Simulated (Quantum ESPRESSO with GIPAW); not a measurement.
# Calculated ¹H NMR of Al₂PH₃O₇

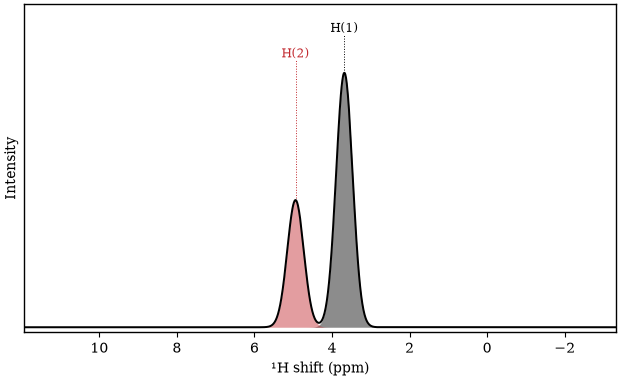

Al₂PH₃O₇, monoclinic, space group C2/m (No. 12). GIPAW with PBEsol, as programmed for Quantum ESPRESSO, gave the shielding tensors, after the atoms had been relaxed with PBEsol-D3(BJ) in the given cell. A straight line, fitted to 11 measured shifts of other solids with a scatter of 0.6 ppm, turns shielding into shift; the zero is tetramethylsilane. The spectrum is drawn from the tensors for spinning at 50 kHz in 9.4 T, with lines 0.50 ppm wide; couplings between nuclei are left out.

| site | neighbours | atoms in the computed cell | shift (ppm) |
| --- | --- | --- | --- |
| H(2) | one O at 0.99 Å, with a hydrogen bond to O at 1.84 Å | 2 | 4.94 |
| H(1) | one O at 0.98 Å, with a hydrogen bond to O at 2.10 Å | 4 | 3.68 |

The areas stand as 1 : 2, as the numbers of atoms on the sites do. H(1) is the most shielded site and therefore stands farthest to the right.

Measured cost of this study's runs, whether or not they are used above (PBEsol, Al2PH3O7, 26 atoms, k-mesh 2×2×3, cutoff 55 Ry), all on 4 MPI ranks of Arm Neoverse V1, shared host:

| program | run | wall time |
| --- | --- | --- |
| Quantum ESPRESSO's pw.x | SCF | 4.3 min |
| Quantum ESPRESSO's gipaw.x | NMR shieldings | 24 min |

Each time is that of one step. Some steps read the files of earlier runs, which need not all be listed here.

[This study's Quantum ESPRESSO runs used a patched development version (8.0dev).]
